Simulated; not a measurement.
**Mn3GaC: which magnetic order is lowest**

Does Mn3GaC prefer parallel or opposed moments?

Main program and level: unnamed code; LDA; plane-wave spin-polarised DFT, collinear, default PAW files, self-consistent single point.

In doubt: warnings of the run leave room for a lower electronic state (steps 3, 4), so energies may not be the lowest and differences between runs may mislead.

## (1) Starting point

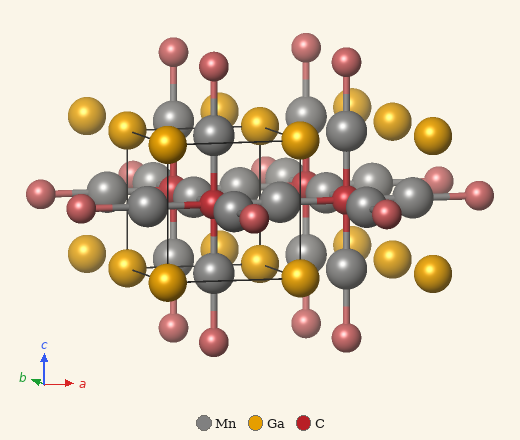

The starting structure, seen slightly off an axis (manganese grey, gallium orange, carbon red). 2×2×1 cells are drawn. Some periodic images of atoms are drawn too.

## (2) Run 1 (ferro +++)

A self-consistent run from these starting moments shows which magnetic state they lead to.

All moments start parallel, the simplest order.

File input.yaml:

```yaml
crystal:
  lattice:
    - [3.896, 0.0, 0.0]
    - [0.0, 3.896, 0.0]
    - [0.0, 0.0, 3.896]
  atoms:
    - { symbol: Mn, position: [0.0, 0.5, 0.5], spin: 3.5 }
    - { symbol: Mn, position: [0.5, 0.0, 0.5], spin: 3.5 }
    - { symbol: Mn, position: [0.5, 0.5, 0.0], spin: 3.5 }
    - { symbol: Ga, position: [0.0, 0.0, 0.0] }
    - { symbol: C, position: [0.5, 0.5, 0.5] }
magnetization:
  spin_polarized: true
kpoints:
  mp_grid: { grid: [10, 10, 10] }
hamiltonian:
  xc: lda
scf:
  occupations: { method: fermi_dirac, width: 0.15 }
checkpoint:
  write: ground.run
  compress: false
  write_wavefunctions: false
  write_every: 100000
```

Started as:

```bash
$ dft run input.yaml --threads 4 --pin off --max-ram 8192MiB --backend cpu --events-out ev --progress --plain --runs-dir out
```

Numbers of over 12 decimals in the logs are rounded to 6 here.

The program printed:

```text
band count auto-derived: 45 (N_el = 62.0; filled up to band 31; 44 by the electrons, moments and atoms)
Engine: dft, aarch64-unknown-linux-gnu
Pseudopotentials: kind: paw
Pseudopotential: Mn, paw, valence charge 15, recommended cutoff 420 eV (normal), Mn.paw
Pseudopotential: Ga, paw, valence charge 13, recommended cutoff 420 eV (normal), Ga.paw
Pseudopotential: C, paw, valence charge 4, recommended cutoff 420 eV (normal), C.paw
Functional definition: SPW92
  exchange = slater_x
  correlation = pw_c
Crystal: 5 atoms, lattice volume = 59.137 Å³
Basis set: ecut = 420 eV, 1189 PW (Γ)
Bands: 45, of which v1, the nominal top of the filled ones, is band 31 counted from 1 (30 counted from 0)
Symmetry: 48 space group operations
Space group: Pm-3m (ITA 221), of the structure as read, at distance tolerance 3.9e-5 Å
Magnetic group: BNS 221.92 (UNI 1594), of the structure as read, at distance tolerance 3.9e-5 Å
k-points: 56 of 1000
Non-local potential: Mn, projectors of the file, l = 0: 3, l = 1: 2, l = 2: 3, l = 3: 1
Non-local potential: Ga, projectors of the file, l = 0: 2, l = 1: 2, l = 2: 3, l = 3: 1
Non-local potential: C, projectors of the file, l = 0: 2, l = 1: 2, l = 2: 1
PAW form: soft (Blöchl's): semilocal exchange-correlation on the pseudo side does not see the compensation charge
PAW frozen core: Mn, regenerated for the run's functional, and the local potential with it (the file was generated under x = pbe(κ = 0.804, μ = 0.219515), c = pbe(β = 0.066725))
PAW frozen core: Ga, regenerated for the run's functional, and the local potential with it (the file was generated under x = pbe(κ = 0.804, μ = 0.219515), c = pbe(β = 0.066725))
PAW frozen core: C, regenerated for the run's functional, and the local potential with it (the file was generated under x = pbe(κ = 0.804, μ = 0.219515), c = pbe(β = 0.066725))
PAW one-centre angular grid: Mn, 590 points (default); XC on 64 Gauss nodes
PAW one-centre angular grid: Ga, 590 points (default); XC on 64 Gauss nodes
PAW one-centre angular grid: C, 110 points (default); XC on 64 Gauss nodes
Initial density: superposition of atomic densities (chi_scale 0.1, normalization cell, long waves kept (reshape's long-wave potential 0.01 eV rms))
Starting moments: Σ|m| = 10.5 μB on 3 of 5 sites
Initial wavefunctions: pseudopotential atomic-orbital guess
Functional: x = slater, c = lda
SCF iter   1: F=—  HF=-15476.574204 eV  |F-HF|=—  |Δ(HF+E_count)|=         —  Δρ=2.00e-1 (↑2.00e-1 ↓1.23e-1)  dr2=7.58e0  dr2_m=1.33e1  M=4.044 μB ∫|m|=4.395 μB  β_m=0.30  ethr=3.10e-3  ⟨swp⟩=5.7  Hψ=17016  notcnv=0  defer=10
Mixer restart at iter 1: flushing history
preconditioner: auto → Kerker (q_TF=auto, 2.750 Å⁻¹)  [metal: Δε(μ)=0.015 eV  Ē_g=11.147 eV  σ=0.150 eV  W_gap=0.03  n_scr=18 (ndim 8)  ℏωp=29.8 eV  f_vac=0.000  D(μ)=4.60/eV (n_scr^D=56)]
spin=Collinear: Kerker preconditioning applied to the charge; magnetization (m = ρ↑ − ρ↓) channel mixes plain (no charge-response kernel on spin).
SCF iter   2: F=—  HF=-15472.294687 eV  |F-HF|=—  |Δ(HF+E_count)|=    4.28e0  Δρ=7.99e-2 (↑7.99e-2 ↓7.56e-2)  dr2=1.46e0  dr2_m=3.07e0  M=5.159 μB ∫|m|=5.611 μB  β_m=0.42  ethr=3.10e-3  ⟨swp⟩=2.9  Hψ=9017  notcnv=0  defer=150
SCF iter   3: F=—  HF=-15473.279751 eV  |F-HF|=—  |Δ(HF+E_count)|=   9.85e-1  Δρ=4.04e-2 (↑2.65e-2 ↓4.04e-2)  dr2=4.95e-1  dr2_m=5.64e-1  M=5.220 μB ∫|m|=5.735 μB  β_m=0.68  ethr=2.36e-3  ⟨swp⟩=2.8  Hψ=7391  notcnv=0  defer=150
SCF iter   4: F=—  HF=-15474.167719 eV  |F-HF|=—  |Δ(HF+E_count)|=   8.88e-1  Δρ=9.37e-3 (↑5.75e-3 ↓9.37e-3)  dr2=1.54e-1  dr2_m=1.52e-2  M=4.837 μB ∫|m|=5.369 μB  β_m=0.84  ethr=7.98e-4  ⟨swp⟩=2.7  Hψ=8812  notcnv=0  defer=156
SCF iter   5: F=—  HF=-15474.092485 eV  |F-HF|=—  |Δ(HF+E_count)|=         —  Δρ=9.65e-3 (↑9.65e-3 ↓2.68e-3)  dr2=3.52e-2  dr2_m=1.36e-2  M=4.549 μB ∫|m|=5.045 μB  β_m=0.84  ethr=2.48e-4  ⟨swp⟩=2.0  Hψ=9188  notcnv=0  defer=170
Mixer restart at iter 5: flushing history
SCF iter   6: F=—  HF=-15474.127653 eV  |F-HF|=—  |Δ(HF+E_count)|=   3.52e-2  Δρ=3.94e-3 (↑3.94e-3 ↓2.65e-3)  dr2=6.45e-3  dr2_m=3.47e-3  M=4.654 μB ∫|m|=5.156 μB  β_m=0.70  ethr=5.68e-5  ⟨swp⟩=2.1  Hψ=9749  notcnv=0  defer=168
SCF iter   7: F=—  HF=-15474.116228 eV  |F-HF|=—  |Δ(HF+E_count)|=   1.14e-2  Δρ=2.17e-3 (↑2.17e-3 ↓9.18e-4)  dr2=4.40e-3  dr2_m=2.80e-4  M=4.597 μB ∫|m|=5.094 μB  β_m=0.78  ethr=1.04e-5  ⟨swp⟩=2.3  Hψ=9315  notcnv=0  defer=168
SCF iter   8: F=—  HF=-15474.117349 eV  |F-HF|=—  |Δ(HF+E_count)|=   1.12e-3  Δρ=7.22e-4 (↑7.22e-4 ↓3.41e-4)  dr2=1.02e-4  dr2_m=1.15e-4  M=4.625 μB ∫|m|=5.124 μB  β_m=0.89  ethr=7.09e-6  ⟨swp⟩=2.0  Hψ=7263  notcnv=0  defer=168
SCF iter   9: F=—  HF=-15474.117424 eV  |F-HF|=—  |Δ(HF+E_count)|=   7.48e-5  Δρ=6.97e-4 (↑6.97e-4 ↓1.69e-4)  dr2=3.47e-4  dr2_m=4.99e-5  M=4.612 μB ∫|m|=5.110 μB  β_m=0.89  ethr=1.65e-7  ⟨swp⟩=2.0  Hψ=9089  notcnv=0  defer=166
SCF iter  10: F=—  HF=-15474.117339 eV  |F-HF|=—  |Δ(HF+E_count)|=   8.47e-5  Δρ=2.49e-4 (↑2.49e-4 ↓1.35e-4)  dr2=8.26e-5  dr2_m=2.07e-6  M=4.619 μB ∫|m|=5.118 μB  β_m=0.95  ethr=1.65e-7  ⟨swp⟩=2.0  Hψ=7201  notcnv=0  defer=166
SCF iter  11: F=—  HF=-15474.117322 eV  |F-HF|=—  |Δ(HF+E_count)|=   1.74e-5  Δρ=6.68e-5 (↑5.68e-5 ↓6.68e-5)  dr2=9.11e-6  dr2_m=2.01e-8  M=4.623 μB ∫|m|=5.123 μB  β_m=0.97  ethr=1.33e-7  ⟨swp⟩=1.9  Hψ=6014  notcnv=0  defer=166
SCF iter  12: F=—  HF=-15474.117321 eV  |F-HF|=—  |Δ(HF+E_count)|=   3.82e-7  Δρ=2.89e-5 (↑7.69e-6 ↓2.89e-5)  dr2=4.09e-7  dr2_m=1.50e-7  M=4.624 μB ∫|m|=5.124 μB  β_m=0.90  ethr=1.47e-8  ⟨swp⟩=1.9  Hψ=5674  notcnv=0  defer=166
SCF iter  13: F=—  HF=-15474.117321 eV  |F-HF|=—  |Δ(HF+E_count)|=   1.41e-8  Δρ=1.66e-5 (↑1.44e-5 ↓1.66e-5)  dr2=9.61e-9  dr2_m=1.29e-7  M=4.625 μB ∫|m|=5.125 μB  β_m=0.95  ethr=6.60e-10  ⟨swp⟩=2.0  Hψ=6393  notcnv=0  defer=166
SCF iter  14: F=-15474.117321 eV  HF=-15474.117321 eV  |F-HF|=7.81e-9  |Δ(HF+E_count)|=   3.14e-9  Δρ=3.17e-6 (↑1.16e-6 ↓3.17e-6)  dr2=9.64e-9  dr2_m=8.09e-10  M=4.625 μB ∫|m|=5.125 μB  ethr=1.55e-11  ⟨swp⟩=1.6  Hψ=13331  notcnv=0
SCF 1 converged in 14 iterations: F = -15474.117321 eV  dr2 = 9.64e-9
  greatest PAW one-centre occupation: 1.001 electrons in one spin orbital (limit 2), on the Mn atom at site 2 (counted from 0), in its partial waves of l = 1
SCF converged after 14 iterations
Magnetization: 4.6251 μB (33.3125 up, 28.6875 down)
Absolute magnetization: 5.1181 μB (∫|ρ↑−ρ↓|, with the PAW one-centre terms)
Spin contamination: 0.0633 ħ² per cell (⟨S²⟩ above its minimum at these occupations)
Per-site moments (μB) at R_I (Å): [(1.397297, 0.80355), (1.397297, 0.80355), (1.397297, 0.80355), (-0.077761, 1.136391), (-0.114696, 0.80355)]
Free energy (F): -15474.117321 eV
Harris-Foulkes:  -15474.117321 eV  (|F-HF|=7.81e-9)
Internal energy: -15473.731033 eV  (E = F + TS)
E sigma→0 (E₀):  -15473.924177 eV
Entropy (-TS):   -0.386288 eV (-77.258 meV/atom)
Fermi energy:    14.998098 eV
--- Per-component energies (eV) ---
  E_band       = -639.152879
  E_kinetic    = 1125.982650
  E_local      = -7245.427877  (includes V_loc(G=0)·N_el)
  E_nonlocal   = 1187.716705
  E_hartree    = 3082.270851
  E_xc         = -457.419159
  E_vxc        = -556.717353  (∫ρ·V_xc dr)
  E_paw        = -5729.794915  (= ΣΔE_a)
  E_vpaw       = -1315.256412  (= ΣTr[D̂ρ^β])
  E_aug_tail   = -0.000097  (compensation charges beyond the density's cutoff)
  E_ewald      = -7440.002362
  E_core_change = 2.943172  (= ΣΔE_core)
  E_smearing   = -0.386288  (= −TS)
  E_closure    = -0.000000  (closes the sum)
  Σ components = -15474.117321   (vs F -15474.117321, Δ=0.00e0)
```

Elapsed: 8.8 s, on 4 threads of Arm Neoverse V1, shared host; peak memory 0.56 GiB; 30 s of CPU time.

Site moment by atom:

| atom | site moment (μB) |
| --- | --- |
| Mn1 | 1.40 |
| Mn2 | 1.40 |
| Mn3 | 1.40 |
| Ga4 | -0.08 |
| C5 | -0.11 |

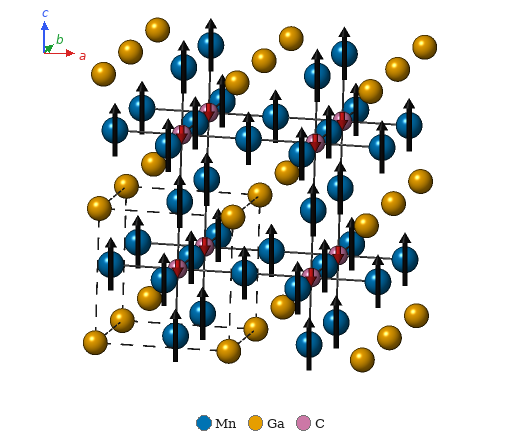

Site moment as arrows, the longest 1.40 μB. Up and down stand for the sign. Arrows give size and sign along the axis of quantisation, drawn up and down the page. Each arrow also spans its atom, so small moments look longer than they are. The two directions have two colours. 2×2×2 cells are drawn. Some periodic images of atoms are drawn too.

The run ends ferromagnetic, with moments up to 1.40 μB.

## (3) Start 2: ferri ++−

Opposed moments come next; the k mesh has the same density, so that energies compare.

Changes to input.yaml since step 2:

```diff
@@ -8,3 +8,3 @@
     - { symbol: Mn, position: [0.5, 0.0, 0.5], spin: 3.5 }
-    - { symbol: Mn, position: [0.5, 0.5, 0.0], spin: 3.5 }
+    - { symbol: Mn, position: [0.5, 0.5, 0.0], spin: -3.5 }
     - { symbol: Ga, position: [0.0, 0.0, 0.0] }
```

The program printed:

```text
[...]
Crystal: 5 atoms, lattice volume = 59.137 Å³
Basis set: ecut = 420 eV, 1189 PW (Γ)
Bands: 45, of which v1, the nominal top of the filled ones, is band 31 counted from 1 (30 counted from 0)
Symmetry: 16 space group operations
[...]
k-points: 126 of 1000
[...]
Starting moments: Σ|m| = 10.5 μB on 3 of 5 sites
[...]
SCF iter   1: F=—  HF=-15476.238886 eV  |F-HF|=—  |Δ(HF+E_count)|=         —  Δρ=1.65e-1 (↑1.65e-1 ↓1.28e-1)  dr2=7.84e0  dr2_m=1.02e1  M=0.944 μB ∫|m|=5.176 μB  β_m=0.30  ethr=3.10e-3  ⟨swp⟩=5.3  Hψ=37870  notcnv=0  defer=160
[...]
SCF iter  15: F=-15474.010112 eV  HF=-15474.010112 eV  |F-HF|=2.42e-8  |Δ(HF+E_count)|=   5.18e-9  Δρ=2.97e-6 (↑2.82e-6 ↓2.97e-6)  dr2=2.50e-8  dr2_m=6.97e-11  M=0.762 μB ∫|m|=4.940 μB  ethr=1.03e-10  ⟨swp⟩=1.1  Hψ=24791  notcnv=0
SCF 1 converged in 15 iterations: F = -15474.010112 eV  dr2 = 2.50e-8
[...]
WARN: an SCF from ferromagnetic starting moments (3.50, 3.50, 3.50, 0.00, 0.00 Bohr magnetons, atom by atom) was not made, by what the run has read of turns of its moments that order reads lower: the deck asks for what bars it, or types moments that do (magnetization.spin_polarized, in the input reference, names some of the keys), or the run goes by scf.lower_state_search: light, the default, which as a rule tries one only behind a close that has lost an order of both signs, or on which an open d or half-filled 4f shell of a PAW file has lost a moment that was set nearer to Hund's than to what is left; [rest of the remark cut]
SCF converged after 15 iterations
Magnetization: 0.7622 μB (31.3811 up, 30.6189 down)
Absolute magnetization: 4.9413 μB (∫|ρ↑−ρ↓|, with the PAW one-centre terms)
[...]
Per-site moments (μB) at R_I (Å): [(1.191319, 0.80355), (1.191319, 0.80355), (-1.672992, 0.80355), (-0.021557, 1.136391), (-0.022347, 0.80355)]
Free energy (F): -15474.010112 eV
[...]
Internal energy: -15473.590887 eV  (E = F + TS)
E sigma→0 (E₀):  -15473.800500 eV
Entropy (-TS):   -0.419225 eV (-83.845 meV/atom)
Fermi energy:    14.986412 eV
[...]
```

Elapsed: 19 s, on 4 threads; peak memory 0.77 GiB.

Site moment by atom:

| atom | site moment (μB) |
| --- | --- |
| Mn1 | 1.19 |
| Mn2 | 1.19 |
| Mn3 | -1.67 |
| Ga4 | -0.02 |
| C5 | -0.02 |

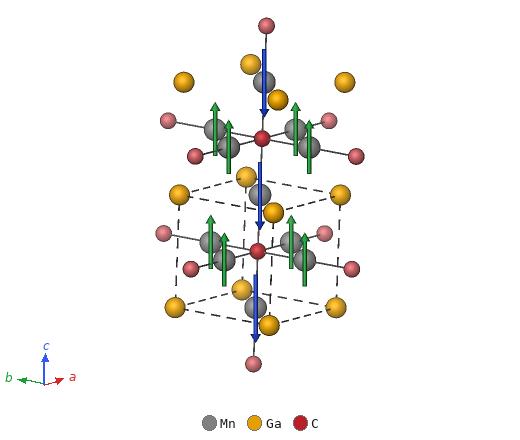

Site moment as arrows, the longest 1.67 μB. Up and down stand for the sign. Arrows give size and sign along the axis of quantisation, drawn up and down the page. The two directions have two colours. 1×1×2 cells are drawn. Some periodic images of atoms are drawn too.

The run ends ferrimagnetic, with moments up to 1.67 μB, 21.4 meV an atom above the first run in free energy.

## (4) Start 3: antiferro q=(1/2,1/2,1/2) +−+−+−

Wavevectors q are in fractions of the reciprocal vectors of the first cell as typed.

This order needs a doubled cell of 10 atoms.

input.yaml, the sections that differ from step 3:

```yaml
crystal:
  lattice:
    - [7.792, 0.0, 0.0]
    - [3.896, 3.896, 0.0]
    - [3.896, 0.0, 3.896]
  atoms:
    - { symbol: Mn, position: [0.5, 0.5, 0.5], spin: 3.5 }
    - { symbol: Mn, position: [0.0, 0.5, 0.5], spin: -3.5 }
    - { symbol: Mn, position: [0.0, 0.0, 0.5], spin: 3.5 }
    - { symbol: Mn, position: [0.5, 0.0, 0.5], spin: -3.5 }
    - { symbol: Mn, position: [0.0, 0.5, 0.0], spin: 3.5 }
    - { symbol: Mn, position: [0.5, 0.5, 0.0], spin: -3.5 }
    - { symbol: Ga, position: [0.0, 0.0, 0.0] }
    - { symbol: Ga, position: [0.5, 0.0, 0.0] }
    - { symbol: C, position: [0.75, 0.5, 0.5] }
    - { symbol: C, position: [0.25, 0.5, 0.5] }
kpoints:
  mp_grid: { grid: [5, 10, 10] }
# magnetization, hamiltonian, scf, checkpoint: as in step 3
```

The program printed:

```text
[...]
Crystal: 10 atoms, lattice volume = 118.273 Å³
Basis set: ecut = 420 eV, 2277 PW (Γ)
Bands: 88, of which v1, the nominal top of the filled ones, is band 62 counted from 1 (61 counted from 0)
Symmetry: 12 space group operations
[...]
k-points: 58 of 500
[...]
Starting moments: Σ|m| = 21 μB on 6 of 10 sites
[...]
Free energy (F): -30948.175158 eV
[...]
Internal energy: -30947.357761 eV  (E = F + TS)
E sigma→0 (E₀):  -30947.766459 eV
Entropy (-TS):   -0.817397 eV (-81.740 meV/atom)
Fermi energy:    14.975625 eV
[...]
[key lines of the parts left out:]
SCF converged after 14 iterations
Magnetization: 0.0000 μB (62.0000 up, 62.0000 down)
```

It took 30 s on 4 threads; peak memory 1.1 GiB.

Site moment by atom:

| atom | site moment (μB) |
| --- | --- |
| Mn1 | 1.37 |
| Mn2 | -1.37 |
| Mn3 | 1.37 |
| Mn4 | -1.37 |
| Mn5 | 1.37 |
| Mn6 | -1.37 |
| Ga7 | 0.00 |
| Ga8 | 0.00 |
| C9 | 0.00 |
| C10 | 0.00 |

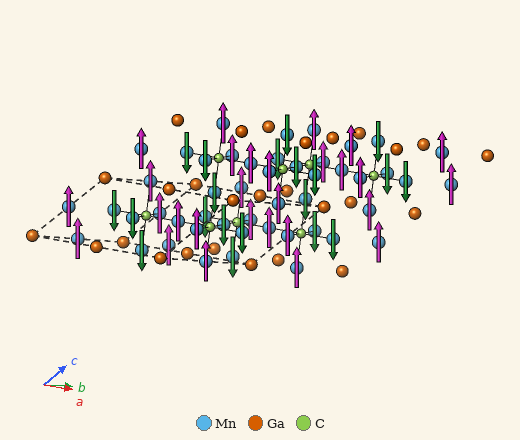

Site moment as arrows, the longest 1.37 μB. Up and down stand for the sign. Arrows give size and sign along the axis of quantisation, drawn up and down the page. The two directions have two colours. Bonds to atoms that aren't drawn are left out. 1×2×2 cells are drawn. Some periodic images of atoms are drawn too.

The run ends antiferromagnetic, with moments up to 1.37 μB, 5.95 meV an atom above the first run in free energy.

(Part 1 of 2 ends here.)

[Logs and program files are shortened in this print: banners, set-up blocks, solver, clock and traceback lines can be left out without a mark of their own.]

[Logs are printed without paths, hosts, clocks, repeated set-up lines and the standing remarks that a program may print on its own settings, such as how far it seeks lower states.]

[Hosts, paths, dates, database ids (printed as entryN), source tags and the programs' standing remarks are cut or masked in the printed files.]

[Where a cell is said to come from a database of computed structures, the database is the Materials Project.]
